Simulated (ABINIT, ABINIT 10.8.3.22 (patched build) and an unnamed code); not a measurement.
# Excitons of InP (F-43m): kernels and approximations

Wanted: excitons and ε₂ of InP (F-43m), with cost.

Method: PBE and many-body steps on it, plane waves, in ABINIT 10.8.3.22 (patched build) and the unnamed code.

The database entry behind the starting cell differs from later determinations by our own check (0.1 to 0.3 % short, probably kX units), so it need not match the best structure at ambient conditions.

**1. The starting structure**

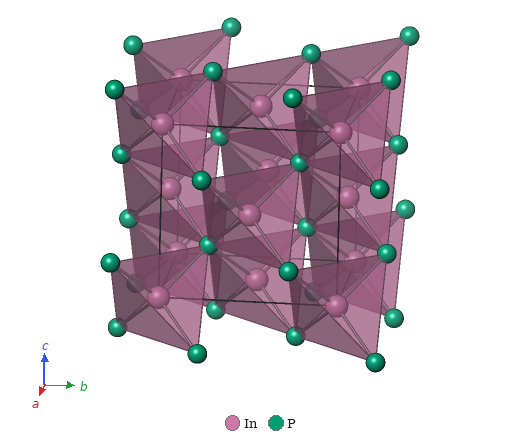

Start, viewed slightly off an axis; indium pink, phosphorus teal. This picture shows the conventional cell, with its axes. Some periodic images of atoms are drawn too.

The cell and positions come from the Crystallography Open Database and are kept as given unless a step says otherwise.

**2. Empty states on the mesh, 4×4×4 mesh, 37 bands**

This step: ABINIT 10.8.3.22 (patched build); DFT, PBE, plane waves, norm-conserving pseudopotentials.

The sums over transitions need many empty states on a uniform mesh; this step solves for them.

The input, run.abi:

```
acell 3*1.0 Angstrom
rprim 
  -0.000000000000 2.930500000000 2.930500000000
  2.930500000000 -0.000000000000 2.930500000000
  2.930500000000 2.930500000000 -0.000000000000
ntypat 2
znucl 49 15
natom 2
typat 1 2
xred 
  0.000000000000 0.000000000000 0.000000000000
  0.250000000000 0.250000000000 0.250000000000
pp_dirpath "pseudos"
pseudos "In.upf, P.upf"
ecut 31
ngkpt 4 4 4
nshiftk 1
shiftk 0 0 0
kptopt 1
chksymbreak 0
iscf -2
irdden 1
istwfk *1
nband 37
nbdbuf 4
tolwfr 1e-09
nstep 60
prtvol 0
indata_prefix "in"
outdata_prefix "out"
tmpdata_prefix "tmp"
```

Run with:

```console
$ abinit run.abi > log
```

Numbers of over 12 decimals in the logs are rounded to 6 here.

Output:

```text
.Version 10.8.3.22 of ABINIT. v10.8.2 released Aug 2026.

 Symmetries : space group F-4 3 m (#216); Bravais cF (face-center cubic)
[... echo of the input left out ...]
== DATASET  1 ==================================================================
-   mpi_nproc: 1, omp_nthreads: -1 (-1 if OMP is not activated)

--- !DatasetInfo
iteration_state: {dtset: 1, }
dimensions: {natom: 2, nkpt: 8, mband: 37, nsppol: 1, nspinor: 1, nspden: 1, mpw: 2826, }
cutoff_energies: {ecut:  31.0, pawecutdg:  -1.0, }
[...]
0.57734    0.57734    0.57734    0.67626    0.96075    0.96075    0.96075    1.05086
   1.05086    1.05086    1.07230    1.07230    1.07263    1.07263    1.07263    1.20216
   1.38624    1.40841    1.40841    1.44822    1.44848
 prteigrs : prtvol=0 or 1, do not print more k-points.

== END DATASET(S) ==============================================================
================================================================================

 -outvars: echo values of variables after computation  --------
            nband          37
             nkpt           8
          spgroup         216
 [... the other variables as echoed above ...]

 Calculation completed.
```

It took 20 s on 1 MPI rank of Arm Neoverse V2, shared host; peak memory 0.07 GiB.

This step gave:

| Item | Value |
| --- | --- |
| gap | 0.7094 eV |
| k of the valence top | 0, 0, 0 |
| k of the conduction bottom | 0, 0, 0 |
| least direct gap | 0.7094 eV |
| k points computed | 8 |
| lowest point of the top converged band, above the valence top | 27.51 eV |

On this mesh the gap is 0.709 eV.

The density comes from a self-consistent run that is not shown.

**3. Screening, 4×4×4 mesh, 33 bands, screening to 98 eV**

The RPA dielectric matrix is built and inverted for each q.

This step: RPA screening on PBE, plane waves, norm-conserving pseudopotentials.

run.abi, as its differences from that of step 2:

```diff
@@ -20,10 +20,11 @@
 chksymbreak 0
-iscf -2
-irdden 1
 istwfk *1
-nband 37
-nbdbuf 4
-tolwfr 1e-09
-nstep 60
-prtvol 0
+occopt 1
+irdwfk 1
+optdriver 3
+nband 33
+ecuteps 3.6
+inclvkb 2
+awtr 1
+symchi 1
 indata_prefix "in"
```

Run with:

```console
$ abinit run.abi > log
```

Output:

```text
.Version 10.8.3.22 of ABINIT. v10.8.2 released Aug 2026.

 Symmetries : space group F-4 3 m (#216); Bravais cF (face-center cubic)
[... echo of the input left out ...]
== DATASET  1 ==================================================================
-   mpi_nproc: 1, omp_nthreads: -1 (-1 if OMP is not activated)

--- !DatasetInfo
iteration_state: {dtset: 1, }
dimensions: {natom: 2, nkpt: 8, mband: 33, nsppol: 1, nspinor: 1, nspden: 1, mpw: 2826, }
cutoff_energies: {ecut:  31.0, pawecutdg:  -1.0, }
[...]
--------------------------------------------------------------------------------
[... chi0 elements left out ...]
 For q-point:  0.000010 0.000020 0.000030
  dielectric constant =  42.9010
  dielectric constant without local fields =  45.4986

  Average fulfillment of the sum rule on Im[epsilon] for q-point    1 :     36.75  [%]
[... wings left out ...]
  q-point number  2        q = ( 0.250000, 0.000000, 0.000000) [r.l.u.]
--------------------------------------------------------------------------------
[... chi0 elements left out ...]
  Average fulfillment of the sum rule on Im[epsilon] for q-point    2 :     57.38  [%]

 [... 6 further q-points ...]
```

Run time: 9.6 s. Hardware: 1 MPI rank; peak memory 0.15 GiB.

This step gave:

| Quantity | Value |
| --- | --- |
| ε∞ with local fields, on this mesh, along the program's q direction | 42.90 |
| the same without local fields | 45.50 |
| plasma frequency | 22.21 eV |
| plane waves in the screening matrix | 113 |

Local fields lower ε∞ by 6 %. On a Γ-centred mesh this coarse the value itself is usually too large, while a short band sum pulls it down.

**4. Self-energy, 4×4×4 mesh, 33 bands, screening to 98 eV**

The self-energy is evaluated for the states that the input lists, and the levels follow from it, in one-shot runs by the linearised quasiparticle equation.

This step: G0W0 on PBE, plane waves, norm-conserving pseudopotentials.

run.abi, as its differences from that of step 3:

```diff
@@ -23,8 +23,15 @@
 irdwfk 1
-optdriver 3
+optdriver 4
 nband 33
+gwcalctyp 0
+ecutsigx 31
+symsigma 1
+nkptgw 1
+kptgw 
+  0.0000000000 0.0000000000 0.0000000000
+bdgw 
+  7 13
 ecuteps 3.6
-inclvkb 2
-awtr 1
-symchi 1
+irdscr 1
+ppmodel 1
 indata_prefix "in"
```

Run with:

```console
$ abinit run.abi > log
```

Output:

```text
.Version 10.8.3.22 of ABINIT. v10.8.2 released Aug 2026.

 Symmetries : space group F-4 3 m (#216); Bravais cF (face-center cubic)
[... echo of the input left out ...]
== DATASET  1 ==================================================================
-   mpi_nproc: 1, omp_nthreads: -1 (-1 if OMP is not activated)

--- !DatasetInfo
iteration_state: {dtset: 1, }
dimensions: {natom: 2, nkpt: 8, mband: 33, nsppol: 1, nspinor: 1, nspden: 1, mpw: 2826, }
cutoff_energies: {ecut:  31.0, pawecutdg:  -1.0, }
[...]
11   8.562 -10.216  -6.368  -3.373   0.794  -0.260  -9.839   0.377   8.938
       12   8.562 -10.216  -6.368  -3.373   0.794  -0.260  -9.839   0.377   8.938
       13   8.562 -10.216  -6.368  -3.373   0.794  -0.260  -9.839   0.377   8.938

== END DATASET(S) ==============================================================
================================================================================

 -outvars: echo values of variables after computation  --------
           etotal      0.0000000000E+00
            nband          33
             nkpt           8
          spgroup         216
 [... the other variables as echoed above ...]

 Calculation completed.
```

It took 3.2 s on 1 MPI rank; peak memory 0.18 GiB.

Numbers from this step:

```yaml
g0w0_gap_on_the_points_computed: 1.033 eV
starting_gap_on_the_mesh: 0.7094 eV
k_of_the_valence_top: 0, 0, 0
k_of_the_conduction_bottom: 0, 0, 0
least_direct_g0w0_gap_on_the_computed_points: 1.033 eV
```

The gap on the mesh goes from 0.71 eV to 1.03 eV, a correction of +0.32 eV.

The gap opens by 0.324 eV; the next steps shift the empty bands rigidly by 0.324 eV.

**5. Excitons**

Optical absorption needs the electron-hole interaction, solved here in a basis of vertical transitions on the mesh.

This step: Bethe-Salpeter equation on PBE with a scissors shift, plane waves, norm-conserving pseudopotentials.

run.abi, as its differences from that of step 4:

```diff
@@ -23,15 +23,17 @@
 irdwfk 1
-optdriver 4
-nband 33
-gwcalctyp 0
-ecutsigx 31
-symsigma 1
-nkptgw 1
-kptgw 
-  0.0000000000 0.0000000000 0.0000000000
-bdgw 
-  7 13
+optdriver 99
+bs_calctype 1
+mbpt_sciss 0.324 eV
+bs_loband 7
+nband 13
+bs_exchange_term 1
+bs_coulomb_term 11
+bs_coupling 0
+bs_algorithm 1
+bs_freq_mesh 0 7 0.05 eV
+zcut 0.15 eV
 ecuteps 3.6
+ecutwfn 15.5
+inclvkb 2
 irdscr 1
-ppmodel 1
 indata_prefix "in"
```

Run with:

```console
$ abinit run.abi > log
```

Output:

```text
.Version 10.8.3.22 of ABINIT. v10.8.2 released Aug 2026.

 Symmetries : space group F-4 3 m (#216); Bravais cF (face-center cubic)
[... echo of the input left out ...]
== DATASET  1 ==================================================================
-   mpi_nproc: 1, omp_nthreads: -1 (-1 if OMP is not activated)

--- !DatasetInfo
iteration_state: {dtset: 1, }
dimensions: {natom: 2, nkpt: 8, mband: 13, nsppol: 1, nspinor: 1, nspden: 1, mpw: 998, }
cutoff_energies: {ecut:  15.5, pawecutdg:  -1.0, }
electrons: {nelect:   1.80000000E+01, charge:   0.00000000E+00, occopt:   1.00000000E+00, tsmear:   1.00000000E-02, }

 Exciton: Calculation of dielectric properties by solving the Bethe-Salpeter equation
 in frequency domain and reciprocal space on a transitions basis set.
 Based on a program developed by L. Reining, V. Olevano, F. Sottile,
 S. Albrecht, and G. Onida. Incorporated in ABINIT by M. Giantomassi.

.Using double precision arithmetic ; gwpc =  8

[... cell and pseudopotentials left out ...]
--------------------------------------------------------------------------------

 ==== K-mesh for the wavefunctions ====
 Number of points in the irreducible wedge :     8
[... list of points left out ...]
 Together with 24 symmetry operations and time-reversal symmetry
 yields    64 points in the full Brillouin Zone.

 ==== Q-mesh for the screening function ====
 Number of points in the irreducible wedge :     8
[... list of points left out ...]
 Together with 24 symmetry operations and time-reversal symmetry
 yields    64 points in the full Brillouin Zone.

 vcoul_init : cutoff-mode = AUXILIARY_FUNCTION
 q-points for optical limit:   1
     1)      0.000010    0.000020    0.000030
 setmesh: FFT mesh size selected  =    24x   24x   24
          total number of points  =        13824

 ==== Fundamental parameters for the solution of the Bethe-Salpeter equation: ====
 Algorithm: Direct diagonalization.
 Dimension of the v, W matrices,  npweps  = 113
 Cutoff for the wavefunctions,    npwwfn  = 965
 Number of k-points in the IBZ,   nkibz   = 8
 Highest empty band included,     nband   = 13
 === Spin UP ===
 Number of resonant transitions          768
 Lowest occupied state                   7
 Highest occupied state                  9
 Lowest unoccupied state                 10
 Highest unoccupied state                13
 Minimum frequency [eV]           Emin    =   0.00
 Maximum frequency [eV]           Emax    =   7.00
 Frequency step [eV]              dE      =   0.05
 Lorentzian broadening [eV]       eta     =   0.15
 RPA L0 with KS energies and KS wavefunctions
 Scissors operator energy [eV] =          0.32
 Local fields effects (v term) included
 Excitonic effects (W term) included
 Full W_GG' included
 W is read from an external SCR file
 Resonant-only calculation (Hermitian case)

 Calculating epsilon_Macro(q-->0,w), along the following directions:
 q = (  1.017724  0.000000  0.000000) [r.l.u.]
 q = (  0.000000  1.017724  0.000000) [r.l.u.]
 q = (  0.000000  0.000000  1.017724) [r.l.u.]
 q = (  0.000000  0.881375  0.881375) [r.l.u.]
 q = (  0.881375  0.000000  0.881375) [r.l.u.]
 q = (  0.881375  0.881375  0.000000) [r.l.u.]
 Number of electrons calculated from density =   17.9243; Expected =   18.0000
 average of density, n =  0.052770
 r_s =    1.6539
 omega_plasma =   22.1590 [eV]

. Writing resonant excitonic Hamiltonian on file out_BSR; file size=   0.00 [Gb].
 Direct diagonalization of the resonant excitonic Hamiltonian, Matrix size= 768
. Using LAPACK sequential version.
 Excitonic eigenvalues in eV up to n=   32
   0.98074   0.98213   0.98269   2.53915   2.54822   2.54845   2.58630   2.59321
   2.59332   2.61485   2.61513   2.63540   2.63563   2.63589   2.63620   2.63641
   2.63669   2.63855   2.63858   2.73686   2.73726   2.75426   2.75484   2.75513
   2.75556   2.75646   2.75658   4.13029   4.13428   4.13666   4.15543   4.15722

 First excitonic eigenvalue=    0.98 [eV]
 Last  excitonic eigenvalue=   15.63 [eV]

 GW  direct gap       1.03  0.00 [eV]
 EXC direct gap       0.98  0.00 [eV]
 EXC binding energy   0.05  0.00 [eV]

 Excitonic eigenvalues up to the GW energy gap [eV]
  1 (  0.98  0.00)
  2 (  0.98  0.00)
  3 (  0.98  0.00)

 Macroscopic dielectric function:
 omega [eV] <KS_RPA_nlf>  <GW_RPA_nlf>  <BSE>
   0.0000  43.8760   0.0000  34.0976   0.0000  38.0161   0.0000
   0.0500  43.9920   0.8392  34.1424   0.2922  38.0742   0.3827
   0.1000  44.3437   1.7219  34.2778   0.5919  38.2498   0.7762
   0.1500  44.9435   2.6972  34.5066   0.9067  38.5472   1.1918
   0.2000  45.8115   3.8265  34.8341   1.2457  38.9735   1.6428
   0.2500  46.9763   5.1927  35.2676   1.6195  39.5392   2.1448
   0.3000  48.4722   6.9156  35.8174   2.0411  40.2588   2.7181
   0.3500  50.3328   9.1761  36.4969   2.5274  41.1515   3.3888
   0.4000  52.5686  12.2560  37.3236   3.1011  42.2417   4.1929
   0.4500  55.1073  16.6029  38.3196   3.7931  43.5607   5.1806

 Writing KS-RPA macroscopic dielectric function without local fields to file: out_RPA_NLF_MDF
 Writing GW-RPA macroscopic dielectric function without local fields to file: out_GW_NLF_MDF
 Writing EXC Macroscopic dielectric function to file: out_EXC_MDF

== END DATASET(S) ==============================================================
================================================================================

 -outvars: echo values of variables after computation  --------
           etotal      0.0000000000E+00
            nband          13
             nkpt           8
          spgroup         216
 [... the other variables as echoed above ...]

 Calculation completed.
```

The job ended after 40 s (1 MPI rank; peak memory 0.09 GiB).

Numbers from this step:

```yaml
direct_gap_of_the_transition_levels: 1.033 eV
transitions_in_the_window: 768
first_strong_exciton_over_a_fiftieth_of_the_strongest_listed: 0.9807 eV
lowest_state: 0.9807 eV
binding_of_the_lowest_state_below_the_direct_gap: 0.05226 eV
coulomb_term_of_one_mesh_cell: 0.06454 eV
```

The binding is 0.81 times the screened Coulomb term of one mesh cell (0.06 eV), so it is not shown settled.

The lowest state lies at 0.981 eV, 0.052 eV under the direct gap.

Lines within 3 meV are set at the lowest of them, and the highest group, which the list may cut short, is left out; lines within 3 meV are set at the lowest of them, and the highest group, which the list may cut short, is left out. Exciton lines, with heights relative to the strongest:

```tsv
position (eV)	lines merged	oscillator strength, relative
0.981	3	100
2.539	1	26
2.548	2	46
2.586	1	0.0
2.593	2	0.7
```

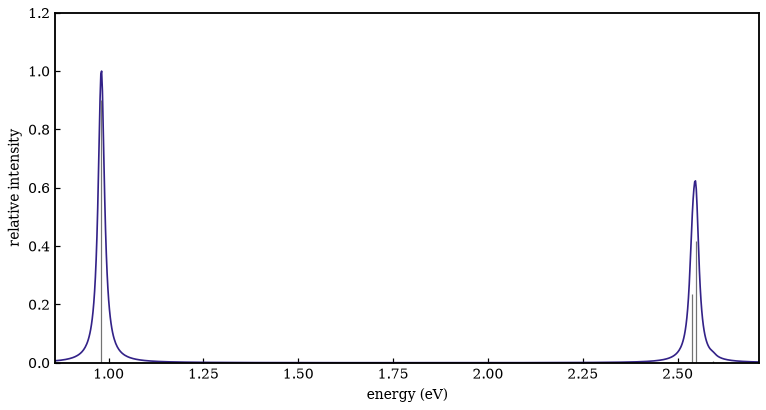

The exciton spectrum, broadened with Lorentzians of width 0.020 eV; bars mark the lines.

The ε₂ has structure finer than the step of the table below, so its rows give means over 0.25 eV, whole bins alone (the curve runs from 0 to 6.95 eV). Peaks (eV: height): BSE 1.000: 78.3, 2.550: 61.9, 4.250: 36.4; no electron-hole interaction 1.050: 69.2, 2.700: 53.9, 4.600: 42.4, 5.650: 14.1; Kohn-Sham, no shift 0.700: 69.2, 2.400: 53.1, 4.250: 41.7, 5.350: 14.2.

Mean over the three Cartesian directions of q; broadening 0.15 eV; transition window only. Limits: finite bands, cutoff and mesh; exchange with frozen shells missing; no spin-orbit coupling; coarse k mesh; exciton not shown settled in the k mesh. ε₂ against photon energy; means over each step:

```tsv
photon energy (eV)	BSE	no electron-hole interaction	Kohn-Sham, no shift
0.25	2.24	1.68	5.67
0.50	6.91	4.94	26.4
0.75	26.7	17.2	55.2
1.00	64.6	56.1	16.9
1.25	22.1	26.4	5.96
1.50	7.58	7.78	3.99
1.75	5.10	4.42	4.67
2.00	6.31	4.35	9.80
2.25	15.4	7.45	35.1
2.50	49.2	24.6	38.4
2.75	30.3	45.8	11.4
3.00	9.38	16.6	5.12
3.25	4.69	6.09	4.20
3.50	4.03	4.25	5.89
3.75	5.92	5.05	15.4
4.00	16.9	11.0	35.4
4.25	33.9	30.5	39.2
4.50	27.8	39.7	22.6
4.75	14.7	28.6	9.58
5.00	6.17	12.7	5.95
5.25	3.76	6.09	11.1
5.50	6.26	8.94	9.19
5.75	7.50	11.1	7.84
6.00	5.73	7.70	4.47
6.25	4.64	5.72	2.41
6.50	2.29	2.80	2.47
6.75	1.85	2.25	2.91
```

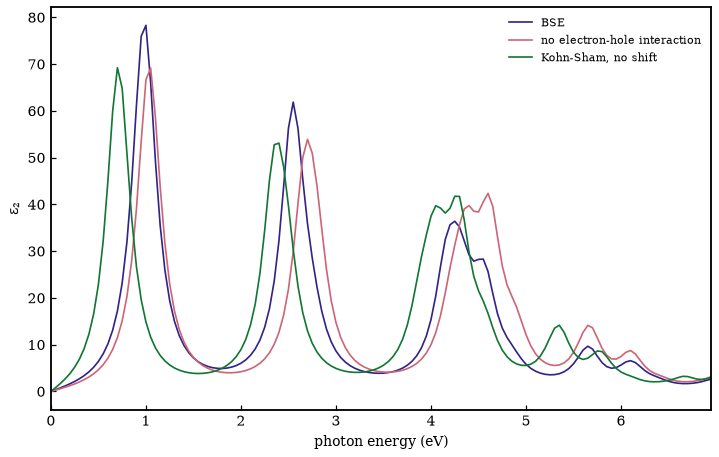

ε₂, plotted against photon energy.

**6. Triplet (no exchange term)**

run.abi, as its differences from that of step 5:

```diff
@@ -27,4 +27,4 @@
 bs_loband 7
-nband 13
-bs_exchange_term 1
+nband 11
+bs_exchange_term 0
 bs_coulomb_term 11
@@ -32,3 +32,3 @@
 bs_algorithm 1
-bs_freq_mesh 0 7 0.05 eV
+bs_freq_mesh 0 5 0.05 eV
 zcut 0.15 eV
```

Run with:

```console
$ abinit run.abi > log
```

Output:

```text
.Version 10.8.3.22 of ABINIT. v10.8.2 released Aug 2026.

 Symmetries : space group F-4 3 m (#216); Bravais cF (face-center cubic)
[... echo of the input left out ...]
== DATASET  1 ==================================================================
-   mpi_nproc: 1, omp_nthreads: -1 (-1 if OMP is not activated)

--- !DatasetInfo
iteration_state: {dtset: 1, }
dimensions: {natom: 2, nkpt: 8, mband: 11, nsppol: 1, nspinor: 1, nspden: 1, mpw: 998, }
cutoff_energies: {ecut:  15.5, pawecutdg:  -1.0, }
electrons: {nelect:   1.80000000E+01, charge:   0.00000000E+00, occopt:   1.00000000E+00, tsmear:   1.00000000E-02, }

 Exciton: Calculation of dielectric properties by solving the Bethe-Salpeter equation
 in frequency domain and reciprocal space on a transitions basis set.
 Based on a program developed by L. Reining, V. Olevano, F. Sottile,
 S. Albrecht, and G. Onida. Incorporated in ABINIT by M. Giantomassi.

.Using double precision arithmetic ; gwpc =  8

[... cell and pseudopotentials left out ...]
--------------------------------------------------------------------------------

 ==== K-mesh for the wavefunctions ====
 Number of points in the irreducible wedge :     8
[... list of points left out ...]
 Together with 24 symmetry operations and time-reversal symmetry
 yields    64 points in the full Brillouin Zone.

 ==== Q-mesh for the screening function ====
 Number of points in the irreducible wedge :     8
[... list of points left out ...]
 Together with 24 symmetry operations and time-reversal symmetry
 yields    64 points in the full Brillouin Zone.

 vcoul_init : cutoff-mode = AUXILIARY_FUNCTION
 q-points for optical limit:   1
     1)      0.000010    0.000020    0.000030
 setmesh: FFT mesh size selected  =    24x   24x   24
[...]
q = (  0.881375  0.881375  0.000000) [r.l.u.]
 Number of electrons calculated from density =   17.9243; Expected =   18.0000
 average of density, n =  0.052770
 r_s =    1.6539
 omega_plasma =   22.1590 [eV]

. Writing resonant excitonic Hamiltonian on file out_BSR; file size=   0.00 [Gb].
 Direct diagonalization of the resonant excitonic Hamiltonian, Matrix size= 384
. Using LAPACK sequential version.
 Excitonic eigenvalues in eV up to n=   32
   0.95503   0.95639   0.95699   2.48125   2.49441   2.49494   2.57616   2.57680
   2.57742   2.59216   2.59265   2.63326   2.63333   2.63375   2.63381   2.63407
   2.63561   2.63589   2.63610   2.72940   2.72981   2.75132   2.75262   2.75282
   2.75416   2.75463   2.75490   4.07318   4.08462   4.09067   4.11042   4.11825

 First excitonic eigenvalue=    0.96 [eV]
 Last  excitonic eigenvalue=   10.81 [eV]

 GW  direct gap       1.03  0.00 [eV]
 EXC direct gap       0.96  0.00 [eV]
 EXC binding energy   0.08  0.00 [eV]

 Excitonic eigenvalues up to the GW energy gap [eV]
  1 (  0.96  0.00)
  2 (  0.96  0.00)
  3 (  0.96  0.00)

 Macroscopic dielectric function:
 omega [eV] <KS_RPA_nlf>  <GW_RPA_nlf>  <BSE>
   0.0000  42.8291   0.0000  33.1067   0.0000  38.1628   0.0000
   0.0500  42.9450   0.8387  33.1514   0.2918  38.2255   0.4155
   0.1000  43.2965   1.7209  33.2866   0.5910  38.4152   0.8432
[...]
0.4000  51.5162  12.2519  36.3281   3.0977  42.7483   4.6329
   0.4500  54.0534  16.5981  37.3229   3.7892  44.1870   5.7568

 Writing KS-RPA macroscopic dielectric function without local fields to file: out_RPA_NLF_MDF
 Writing GW-RPA macroscopic dielectric function without local fields to file: out_GW_NLF_MDF
 Writing EXC Macroscopic dielectric function to file: out_EXC_MDF

== END DATASET(S) ==============================================================
================================================================================

 -outvars: echo values of variables after computation  --------
           etotal      0.0000000000E+00
            nband          11
             nkpt           8
          spgroup         216
 [... the other variables as echoed above ...]

 Calculation completed.
```

Elapsed: 11 s, on 1 MPI rank; peak memory 0.09 GiB.

The lowest triplet lies at 0.955 eV; without spin-orbit coupling triplets are dark, so no spectrum is read.

[end of part 1 of 3]

[Paths, hosts, dates, memory and timing lines, banners, echoed tables and standing remarks are left out of the program output.]

[Logs are printed without paths, hosts, clocks, repeated set-up lines and the standing remarks that a program may print on its own settings, such as how far it seeks lower states.]

[Runs of the session that timed out or met a known fault of the program may be left out.]

[Hosts, paths, dates, database ids (printed as entryN), source tags and the programs' standing remarks are cut or masked in the printed files.]

[G0W0 gaps are taken among the corrected bands and points alone; a level outside them can change the order at an edge.]

[Where the unnamed code stands beside ABINIT at settings called matched, ABINIT's density can come from a denser mesh and the files from another edition; pairs whose starting gaps differed by over 0.03 eV were left out, so agreement reads better than it is.]
